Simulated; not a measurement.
# Zn on the Na site in Na₃ScF₆: how the atoms around it move

Zn on the Na site in Na₃ScF₆, a crystal with space group P2₁/c: neutral, in a supercell of 40 atoms whose total spin moment was set to 1 μB. The atoms were relaxed with PBEsol.

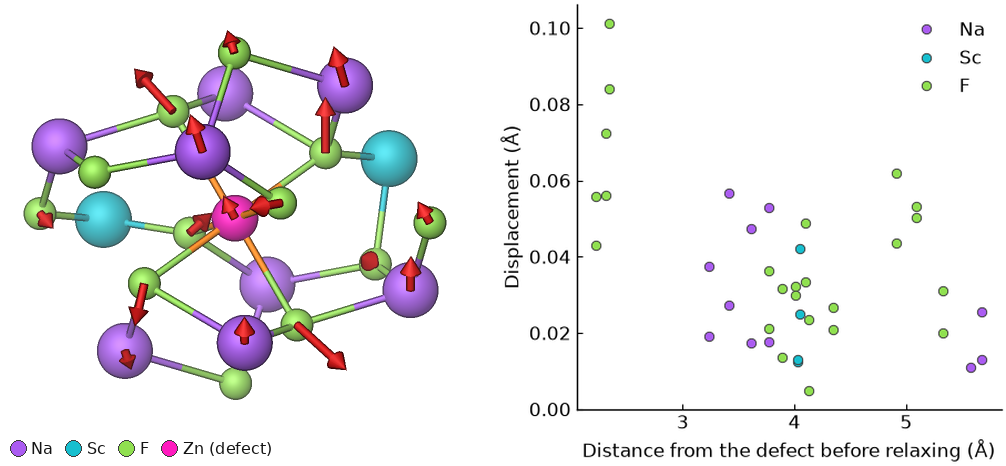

Left: the surroundings of the defect before relaxing, with arrows 15 times as long as the displacements. Right: how far each other atom moves.

The nearest neighbours of the Zn atom are six F. Their distance from it grows from 2.29 to 2.33 Å on average. The largest displacement of another atom is 0.10 Å; beyond 4.0 Å, half the shortest distance between a defect and its periodic image, no atom moves by more than 0.07 Å.

Run time: 42 s on 8 threads of Arm Neoverse N1, shared host (relaxation of atoms, PBEsol, spin-polarised, Na11Sc4ZnF24, 40 atoms, k-mesh 1×1×1, cutoff 420 eV).
